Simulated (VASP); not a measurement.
## Mending a single-point calculation on Ca

System: Ca (slab, 4 atoms in the cell).
Method of run A: Kohn-Sham DFT of a periodic cell, PBE, VASP PAW PBE potentials, recommended, no spin polarisation (VASP 6.6.1).

The structure derives from an entry of the Crystallography Open Database. The run did not end well. 

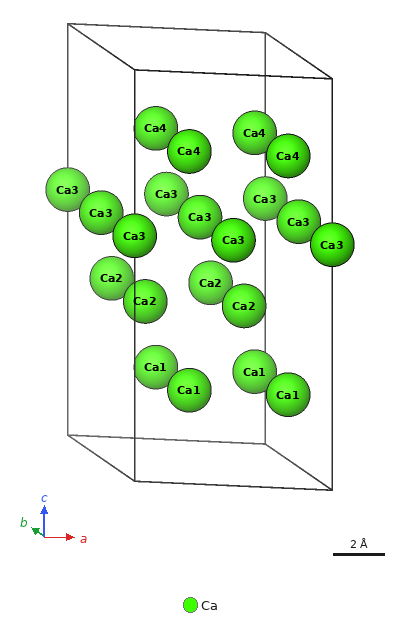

**Figure 1.** The structure (spheres-only view of the 2 × 2 repeat of the cell, with the vacuum cut short, seen slightly off an axis; atoms are numbered from 1 in the order of the input).

INCAR, run A:
```
  ALGO = Fast
  AMIX = 0.4
  BMIX = 1.0
  DIPOL = 0.5 0.5 0.500
  EDIFF = 1E-6
  ENCUT = 520
  GGA = PE
  IDIPOL = 3
  IMIX = 4
  ISIF = 2
  ISMEAR = 0
  LASPH = True
  LCHARG = False
  LDIPOL = True
  LREAL = False
  LWAVE = False
  MAXMIX = -45
  NBANDS = 32
  NELM = 80
  NELMDL = -5
  PREC = Accurate
  SIGMA = 0.05
```

KPOINTS, run A:
```
k-points
0
Gamma
  5 5 1
```

POSCAR, run A:
```
Ca
1.0
    3.9515955360      0.0000000000      0.0000000000
   -1.9757977680      3.4221821196      0.0000000000
    0.0000000000      0.0000000000     24.6793927330
Ca
4
Direct
    0.6666666667      0.3333333333      0.3038972669
    0.3333333333      0.6666666667      0.4346324223
    0.0000000000      0.0000000000      0.5653675777
    0.6666666667      0.3333333333      0.6961027331
```

Launched with:
```bash
cat potpaw_PBE.64/Ca_sv/POTCAR > POTCAR
mpirun -np 1 vasp_std > vasp.out
```

Hardware: 1 thread of Intel Xeon (Granite Rapids), 160 GiB of memory available, shared host.

OSZICAR and lines of OUTCAR (run A):
```
N       E                     dE             d eps       ncg     rms          rms(c)
DAV:   1     0.302278491472E+03    0.30228E+03   -0.19509E+04   416   0.102E+03
DAV:   2     0.146434200887E+02   -0.28764E+03   -0.28328E+03   368   0.306E+02
DAV:   3    -0.472207838956E+01   -0.19365E+02   -0.19212E+02   544   0.490E+01
DAV:   4    -0.744942397379E+01   -0.27273E+01   -0.27197E+01   560   0.180E+01
DAV:   5    -0.760916178193E+01   -0.15974E+00   -0.15966E+00   496   0.397E+00    0.480E+00
RMM:   6    -0.746902615431E+01    0.14014E+00   -0.11435E+00   459   0.320E+00    0.343E+00
RMM:   7    -0.697311779917E+01    0.49591E+00   -0.20676E-01   420   0.207E+00    0.207E+00
RMM:   8    -0.690107419569E+01    0.72044E-01   -0.24851E-01   474   0.198E+00    0.400E-01
RMM:   9    -0.689973960298E+01    0.13346E-02   -0.40018E-02   513   0.110E+00    0.137E-01
RMM:  10    -0.690174380637E+01   -0.20042E-02   -0.12577E-02   514   0.467E-01    0.779E-02
[... 60 further cycles ...]
RMM:  71    -0.689612359204E+01    0.17150E-04    0.11479E-04   224   0.347E-03    0.453E-02
RMM:  72    -0.689611324157E+01    0.10350E-04    0.77900E-05   130   0.280E-03    0.456E-02
RMM:  73    -0.689610574264E+01    0.74989E-05    0.50225E-05   115   0.257E-03    0.457E-02
RMM:  74    -0.689610012077E+01    0.56219E-05    0.34542E-05   134   0.240E-03    0.459E-02
RMM:  75    -0.689609628501E+01    0.38358E-05    0.21456E-05   119   0.232E-03    0.460E-02
RMM:  76    -0.689609307660E+01    0.32084E-05    0.15119E-05   143   0.234E-03    0.459E-02
RMM:  77    -0.689609057847E+01    0.24981E-05    0.81561E-06   134   0.216E-03    0.458E-02
RMM:  78    -0.689608793002E+01    0.26485E-05    0.58257E-06   126   0.206E-03    0.459E-02
RMM:  79    -0.689608573107E+01    0.21989E-05    0.24640E-06   111   0.196E-03    0.460E-02
RMM:  80    -0.689608408813E+01    0.16429E-05    0.19682E-06   124   0.193E-03
   1 F= -.68960841E+01 E0= -.68932752E+01  d E =-.561774E-02
[... from OUTCAR:]
  free energy    TOTEN  =        -6.89608409 eV
  energy without entropy =       -6.89046634  energy(sigma->0) =       -6.89327522
 E-fermi :  -0.3197     XC(G=0):  -4.6417     alpha+bet : -3.5857
  free  energy   TOTEN  =        -6.8960840881 eV
  energy  without entropy=       -6.8904663446  energy(sigma->0) =       -6.89327522
es evaluated       |
|     might not be reliable so examine the results carefully. If you find     |
|     spurious results, we suggest increasing NELM, if you were close to      |
|     convergence or switching to a different ALGO or adjusting the           |
|     density mixing parameters otherwise.                                    |
|                                                                             |
 -----------------------------------------------------------------------------
```

### What went wrong, and how is the input to be mended?

The run did not converge. Its last values are not results.

A run of the same system that converges differs from this input as follows (lines with − go, lines with + come):
```diff
-  NBANDS = 32
+  NBANDS = 26
```

OSZICAR and lines of OUTCAR (run B):
```
N       E                     dE             d eps       ncg     rms          rms(c)
DAV:   1     0.315878679960E+03    0.31588E+03   -0.19892E+04   340   0.125E+03
DAV:   2     0.143293054536E+02   -0.30155E+03   -0.29995E+03   300   0.367E+02
DAV:   3    -0.488563700592E+01   -0.19215E+02   -0.19105E+02   438   0.592E+01
DAV:   4    -0.748205690945E+01   -0.25964E+01   -0.25901E+01   456   0.215E+01
DAV:   5    -0.761079472754E+01   -0.12874E+00   -0.12867E+00   408   0.425E+00    0.476E+00
RMM:   6    -0.739227846689E+01    0.21852E+00   -0.23242E+00   354   0.454E+00    0.329E+00
RMM:   7    -0.693428263832E+01    0.45800E+00   -0.33552E-01   339   0.285E+00    0.200E+00
[...]
RMM:  17    -0.690312272147E+01   -0.87638E-04   -0.31466E-04   386   0.382E-02    0.385E-03
RMM:  18    -0.690317208918E+01   -0.49368E-04   -0.29387E-04   350   0.282E-02    0.377E-03
RMM:  19    -0.690319380912E+01   -0.21720E-04   -0.10161E-04   337   0.219E-02    0.234E-03
RMM:  20    -0.690321021912E+01   -0.16410E-04   -0.90478E-05   305   0.168E-02    0.994E-04
RMM:  21    -0.690321553121E+01   -0.53121E-05   -0.33415E-05   273   0.129E-02    0.112E-03
RMM:  22    -0.690321886788E+01   -0.33367E-05   -0.29446E-05   259   0.100E-02    0.126E-03
RMM:  23    -0.690321999977E+01   -0.11319E-05   -0.11162E-05   238   0.804E-03    0.183E-03
RMM:  24    -0.690322113485E+01   -0.11351E-05   -0.93242E-06   240   0.652E-03    0.165E-03
RMM:  25    -0.690322151911E+01   -0.38427E-06   -0.37965E-06   222   0.534E-03
   1 F= -.69032215E+01 E0= -.69002119E+01  d E =-.601927E-02
[... from OUTCAR:]
  free energy    TOTEN  =        -6.90322152 eV
  energy without entropy =       -6.89720225  energy(sigma->0) =       -6.90021188
 E-fermi :  -0.3377     XC(G=0):  -4.6430     alpha+bet : -3.5857
  free  energy   TOTEN  =        -6.9032215191 eV
  energy  without entropy=       -6.8972022491  energy(sigma->0) =       -6.90021188
```

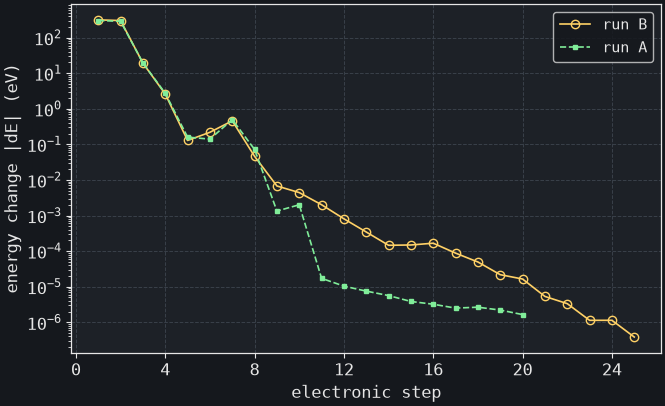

**Figure 2.** Convergence of the two runs: energy change |dE| against the electronic step. Run B takes 25 steps in all, and run A stops after 20.

The two runs side by side:

```csv
quantity,run A,run B
outcome,not converged,converged
free energy per atom (eV),–,−1.7258
gap on the mesh (eV),–,0.00
largest force (eV/Å),–,0.177
SCF iterations,–,25
irreducible k-points,–,5
plane waves at Γ,–,9049
```

Cost: of two timed runs behind this (inputs of 4 atoms; 1 unconverged or failed), the shorter lasted 74 s of wall time and the longer 3.4 min, on one MPI rank of Intel Xeon 6975P-C (Granite Rapids). The machines were shared with other jobs, which can slow a run.
